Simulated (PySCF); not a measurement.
**B2PLYP/cc-pVDZ run of AsF3 (SMILES F[As](F)F)**

Aim: the vertical singlet–triplet gap of AsF3 at B2PLYP/cc-pVDZ, from 2 runs. The job is set up through a Python script.

The results are computed with PySCF 2.14.0.

2 further runs of the same task are left out: 2 set aside as unsound or not needed. Runs told in other sessions of the task aren't counted.

## Step 1: The system as given

AsF3 has 4 atoms, charge 0, and is taken as a singlet. As SMILES, `F[As](F)F`. Geometry: a GFN2-xTB relaxation, a rough one for these elements and not checked as a minimum.

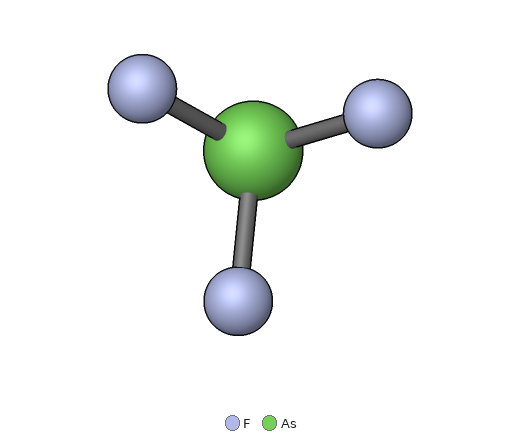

The structure, seen from a chosen angle (fluorine light blue, arsenic green).

## Step 2: The energy at B2PLYP/cc-pVDZ

The input, calc.py:

```python
from pyscf import gto, dft, mp

mol = gto.M(
    atom='''
F       -0.422490       0.400770       1.336680
As      -0.493240      -0.488210      -0.134190
F        1.191490      -0.833320      -0.106760
F       -0.275770       0.920760      -1.095730
''',
    basis='cc-pvdz',
    charge=0,
    verbose=3,
    max_memory=1860,
)

myscf = dft.RKS(mol)
myscf.xc = '0.53*HF + 0.47*B88, 0.73*LYP'
myscf.grids.level = 5
myscf.conv_tol = 1e-10
myscf.kernel()
if not myscf.converged:
    myscf = myscf.newton().run(myscf.mo_coeff, myscf.mo_occ)

pt = mp.MP2(myscf, frozen=12).run()
e_final = myscf.e_tot + 0.27 * pt.e_corr
print('PT2 part  %.8f' % (0.27 * pt.e_corr))
print('E(%s) = %.9f' % ('B2PLYP', e_final))
```

Launch:

```sh
OMP_NUM_THREADS=1 python calc.py
```

Output:

```text
converged SCF energy = -2534.59914081893
E(RMP2) = -2535.42825689923  E_corr = -0.829116080298102
E(SCS-RMP2) = -2535.3942056649  E_corr = -0.795064845970027
PT2 part  -0.22386134
E(B2PLYP) = -2534.823002161
```

Run time: 11 s. Hardware: 1 thread of Arm Neoverse V2, shared host; peak memory 0.37 GiB.

## Step 3: The triplet, same level

The input, calc.py:

```python
from pyscf import gto, dft, mp

mol = gto.M(
    atom='''
F   -0.422490   0.400770   1.336680
As  -0.493240  -0.488210  -0.134190
F    1.191490  -0.833320  -0.106760
F   -0.275770   0.920760  -1.095730
''',
    max_memory=1860,
    spin=2,
    basis='cc-pvdz',
    verbose=4,
)

myscf = dft.UKS(mol)
myscf.xc = '0.53*HF + 0.47*B88, 0.73*LYP'
myscf.conv_tol = 1e-10
myscf.grids.level = 5
myscf.kernel()
if not myscf.converged:
    myscf = myscf.newton().run(myscf.mo_coeff, myscf.mo_occ)

pt = mp.MP2(myscf, frozen=12).run()
e_final = myscf.e_tot + 0.27 * pt.e_corr
print('PT2 part  %.8f' % (0.27 * pt.e_corr))
print(f'total energy: {e_final:.8f} hartree')
```

Launch:

```sh
OMP_NUM_THREADS=1 python calc.py
```

Output:

```text
PySCF version 2.14.0

[INPUT] num. atoms = 4
[INPUT] num. electrons = 60
[INPUT] charge = 0
[INPUT] spin (= nelec alpha-beta = 2S) = 2
[INPUT] symmetry False subgroup None
[INPUT] Mole.unit = angstrom
[INPUT] Symbol           X                Y                Z      unit          X                Y                Z       unit  Magmom
[INPUT]  1 F     -0.422490000000   0.400770000000   1.336680000000 AA   -0.798390390367   0.757345538942   2.525959116184 Bohr   0.0
[INPUT]  2 As    -0.493240000000  -0.488210000000  -0.134190000000 AA   -0.932088513680  -0.922583191274  -0.253582348655 Bohr   0.0
[INPUT]  3 F      1.191490000000  -0.833320000000  -0.106760000000 AA    2.251589780158  -1.574746574123  -0.201747161059 Bohr   0.0
[INPUT]  4 F     -0.275770000000   0.920760000000  -1.095730000000 AA   -0.521129773371   1.739984226455  -2.070629606470 Bohr   0.0

nuclear repulsion = 325.749790939984
number of shells = 21
number of NR pGTOs = 155
number of NR cGTOs = 69
basis = cc-pvdz
ecp = {}

******** <class 'pyscf.dft.uks.UKS'> ********
method = UKS
initial guess = minao
damping factor = 0
level_shift factor = 0
DIIS = <class 'pyscf.scf.diis.CDIIS'>
diis_start_cycle = 1
diis_space = 8
diis_damp = 0
SCF conv_tol = 1e-10
SCF conv_tol_grad = None
SCF max_cycles = 50
direct_scf = True
direct_scf_tol = 1e-13
number electrons alpha = 31  beta = 29
XC library pyscf.dft.libxc version 7.0.0
    S. Lehtola, C. Steigemann, M. J.T. Oliveira, and M. A.L. Marques.,  SoftwareX 7, 1–5 (2018)
XC functionals = 0.53*HF + 0.47*B88, 0.73*LYP
    A. D. Becke.,  Phys. Rev. A 38, 3098 (1988)
    C. Lee, W. Yang, and R. G. Parr.,  Phys. Rev. B 37, 785 (1988)
    B. Miehlich, A. Savin, H. Stoll, and H. Preuss.,  Chem. Phys. Lett. 157, 200 (1989)
radial grids:
    Treutler-Ahlrichs [JCP 102, 346 (1995); DOI:10.1063/1.469408] (M4) radial grids

[... 10 lines left out ...]
[... the frontier-level lines of each cycle are left out ...]
[... 9 lines left out ...]
[... 11 lines left out ...]
[... 11 lines left out ...]
[... 11 lines left out ...]
[... 11 lines left out ...]
[... 11 lines left out ...]
[... 11 lines left out ...]
[... 11 lines left out ...]
[... 11 lines left out ...]
[... 11 lines left out ...]
[... 5 lines left out ...]

cycle= 21 E= -2534.37091833246  delta_E= -3.42e-08  |g|= 1.14e-05  |ddm|= 0.00309


cycle= 22 E= -2534.37091836914  delta_E= -3.67e-08  |g|= 9.23e-06  |ddm|= 0.00392


cycle= 23 E= -2534.37091843445  delta_E= -6.53e-08  |g|= 1.38e-05  |ddm|= 0.0124


cycle= 24 E= -2534.37091843457  delta_E= -1.25e-10  |g|= 9.54e-06  |ddm|= 2.08e-05


cycle= 25 E= -2534.3709184391  delta_E= -4.53e-09  |g|= 7.88e-06  |ddm|= 0.00358


cycle= 26 E= -2534.37091843926  delta_E= -1.61e-10  |g|= 1.02e-06  |ddm|= 0.000424


cycle= 27 E= -2534.37091843928  delta_E= -2.64e-11  |g|= 1.66e-06  |ddm|= 0.000378


Extra cycle  E= -2534.37091843928  delta_E= 2.27e-12  |g|= 1e-06  |ddm|= 2.86e-06
converged SCF energy = -2534.37091843928  <S^2> = 2.0105615  2S+1 = 3.0070328

******** <class 'pyscf.mp.ump2.UMP2'> ********
nocc = (np.int64(19), np.int64(17)), nmo = (57, 57)
frozen orbitals 12
E(UMP2) = -2535.19180588267  E_corr = -0.820887443391499
E(SCS-UMP2) = -2535.15254922373  E_corr = -0.781630784448554
E_corr(same-spin) = -0.234731708793745
E_corr(oppo-spin) = -0.586155734597755
PT2 part  -0.22163961
total energy: -2534.59255805 hartree
```

Wall time 44 s (1 thread of Arm Neoverse V2, shared host); peak memory 0.38 GiB.

## Step 4: Summary of results

At B2PLYP/cc-pVDZ, 12 core orbitals frozen:

```
                                                         quantity           value
                                            singlet: total energy  -2534.82300 Eh
                                singlet: dipole moment (SCF part)          3.19 D
                       singlet: HOMO energy (SCF part's orbitals)       -11.18 eV
                       singlet: LUMO energy (SCF part's orbitals)         0.37 eV
                     singlet: HOMO–LUMO gap (SCF part's orbitals)        11.55 eV
                                            triplet: total energy  -2534.59256 Eh
                                triplet: dipole moment (SCF part)          2.99 D
triplet: HOMO energy (SCF part's orbitals) (highest over α and β)        -5.01 eV
                                                    triplet: ⟨S²⟩           2.011
                 vertical energy of the triplet above the singlet        6.271 eV
```

In words: At this shape the triplet lies 6.27 eV (145 kcal/mol) above the singlet. Mulliken charges (singlet) run from -0.40 on F1 to +1.21 on As2; they depend strongly on the basis. Mulliken charges (triplet) run from -0.35 on F3 to +1.00 on As2.
